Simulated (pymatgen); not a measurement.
# X-ray and neutron powder patterns of K₃ScV₂O₈

K₃ScV₂O₈ in the trigonal space group P3̄m1; a = 5.764 Å and c = 7.475 Å. The two patterns below are simulations from the same structure, for Cu Kα₁ radiation (1.5406 Å) and neutrons of 1.909 Å (without magnetic scattering). The axis Q = 4π sin θ/λ doesn’t depend on the wavelength, so lines of the same planes stand at the same place.

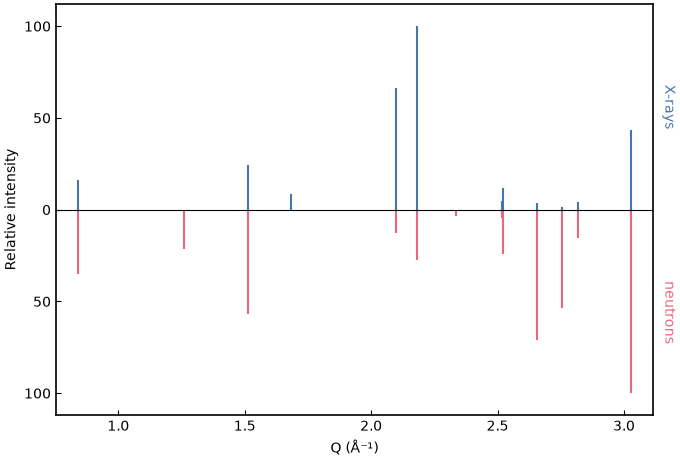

In the range that both cover, (110) (d = 2.882 Å) is the strongest line with X-rays and (202) (d = 2.075 Å) with neutrons. (021) goes from 3 % with X-rays to 71 % with neutrons. (110) goes from 100 % with X-rays to 28 % with neutrons. X-rays scatter from electrons, so V with 23 of them outweighs O with 8, and the atoms' scattering falls off towards high Q. Neutrons scatter from nuclei, without such a fall-off, and with scattering lengths that have nothing to do with the number of electrons: −0.4 fm for V, 12.3 fm for Sc, 3.7 fm for K and 5.8 fm for O. The negative sign of V means a phase opposite to that of the other nuclei. The X-ray pattern was computed with B factors of 0.9 to 1.5 Å², the neutron pattern with the atoms at rest. Both patterns are scaled to their strongest line in the range shown; lines under about 0.5 % are missing.

What the underlying runs cost (pymatgen, K3ScV2O8), all on 1 thread of Arm Neoverse V2, shared host:

| run | wall time |
| --- | --- |
| X-ray powder pattern | 1.3 s |
| neutron powder pattern | 1.3 s |
